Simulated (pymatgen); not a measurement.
# Replacing Mg by Ba in MgBr₂: what the powder lines tell

MgBr₂ (space group P3̄m1, No. 164), a = 3.810 Å and c = 6.260 Å. Kinematic patterns for Cu Kα₁ radiation (1.5406 Å), with 5 %, 10 % and 20 % of the Mg atoms replaced at random by Ba. Each pattern is scaled to its strongest line.

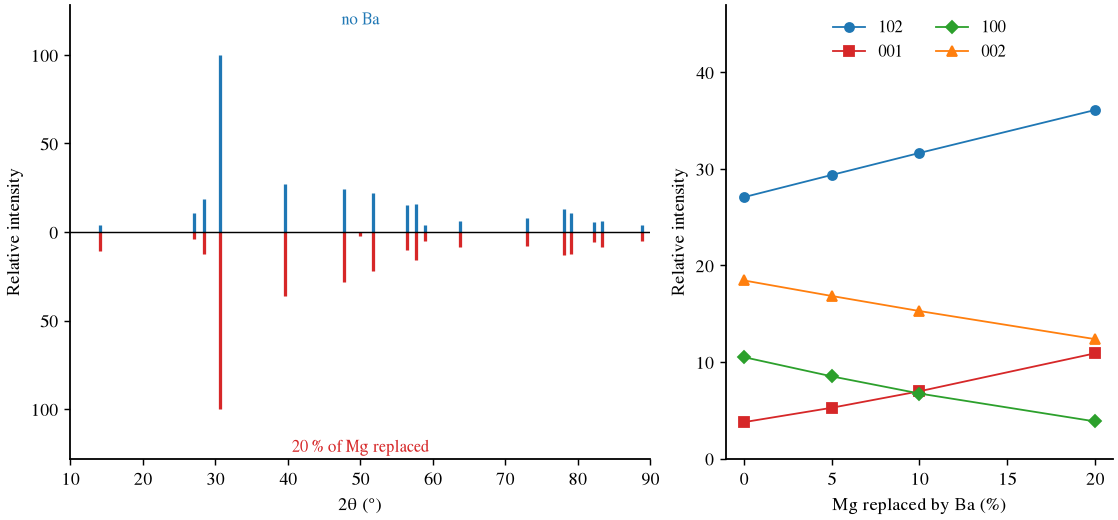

(102) at 39.66° changes most, from 27 % of the strongest line to 36 %. Ba has 56 electrons, Mg 12, so the site scatters X-rays more strongly, and lines in which it adds to or cancels the other atoms grow or fade. The cell was kept fixed, so the lines stay where they are; in a real solid solution the lattice constants would change too and shift them.

Unless a measurement is named, the values are calculated.

What the underlying runs cost (pymatgen, X-ray powder pattern, MgBr2): 4 runs, 1.2 to 1.3 s each, on 1 thread of Arm Neoverse V2, shared host.
